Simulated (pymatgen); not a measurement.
# X-ray and neutron powder patterns of Sr₄FeMoO₈

Sr₄FeMoO₈, orthorhombic, space group Cmmm (No. 65), a = 5.592 Å, b = 12.814 Å and c = 5.662 Å (computed by DFT). Both patterns were computed from this one structure by kinematic theory, for X-rays of 0.6199 Å and neutrons of 2.52 Å (nuclear scattering alone). The axis d doesn’t depend on the wavelength, so lines of the same planes stand at the same place.

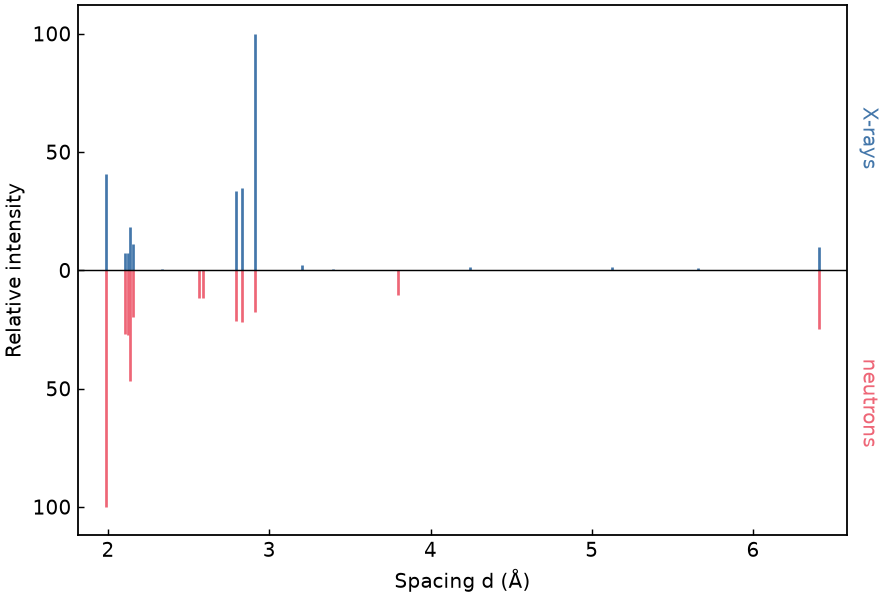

In the range that both cover, (131) (d = 2.911 Å) is the strongest line with X-rays and (202) (d = 1.989 Å) with neutrons. (202) goes from 41 % with X-rays to 100 % with neutrons. (131) goes from 100 % with X-rays to 17 % with neutrons. X-rays scatter from electrons, so Mo with 42 of them outweighs O with 8, and the atoms' scattering falls off towards small d. Neutrons scatter from nuclei, without such a fall-off, and with scattering lengths that have nothing to do with the number of electrons: 6.7 fm for Mo, 7.0 fm for Sr, 9.4 fm for Fe and 5.8 fm for O. The X-ray pattern was computed with the atoms at rest, the neutron pattern with B factors of 0.6 to 0.7 Å². Both patterns are scaled to their strongest line in the range shown, and some weak lines are left out. The run says nothing on whether this crystal structure is the stable one.

Wall times of the underlying runs (pymatgen, Sr4FeMoO8), all on 1 thread of Arm Neoverse N1, shared host:

| run | wall time |
| --- | --- |
| X-ray powder pattern | 2.5 s |
| neutron powder pattern | 2.5 s |
